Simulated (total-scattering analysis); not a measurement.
# Liquid dimethylformamide: G(r) peak by peak

900 atoms of liquid dimethylformamide at 300 K were simulated by classical molecular dynamics, MMFF94 bonds, angles, torsions, charges and radii (Halgren, J. Comput. Chem. 17, 490 (1996)) in harmonic and 12-6 forms. The density is 0.95 g/cm³, the mean pressure 0.2 GPa at fixed volume. All curves are averages over 8.0 ps.

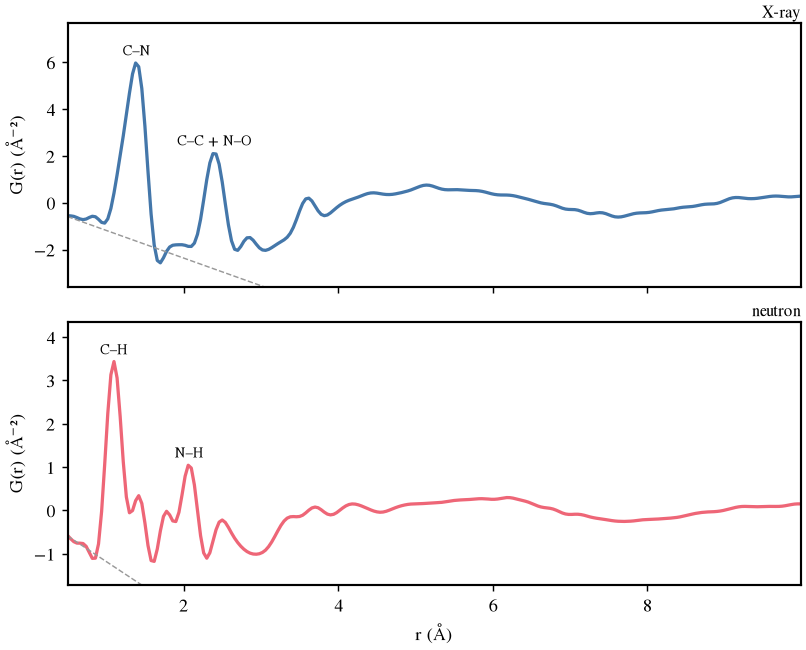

In the X-ray curve the peak at 1.39 Å comes mainly from C–N pairs and that at 2.40 Å from C–C and N–O pairs together. In the neutron curve the peak at 1.10 Å comes mainly from C–H pairs and that at 2.07 Å from N–H pairs. X-rays bring out C–O (18 % of their weight at Q = 0, 3 % for neutrons), neutrons H–H (33 % against 3 %). Hydrogen is taken as deuterium. The dashed line is −4πρ₀r, with 0.0939 atoms per Å³; G(r) runs along it at small r, where there are no pairs. The curves include the broadening of a measurement up to Q = 25 Å⁻¹ with a Lorch window.

Run time: 2.9 min on 1 thread of Arm Neoverse V1, shared host (LAMMPS, dynamics of 48300 steps in all, H7C3NO, 900 atoms).

[The MMFF94 radii named for the starting cell were scaled by 0.96; in molecules described by MMFF94, hydrogen bound to N, O or S took a small fixed 12-6 site in their place.]
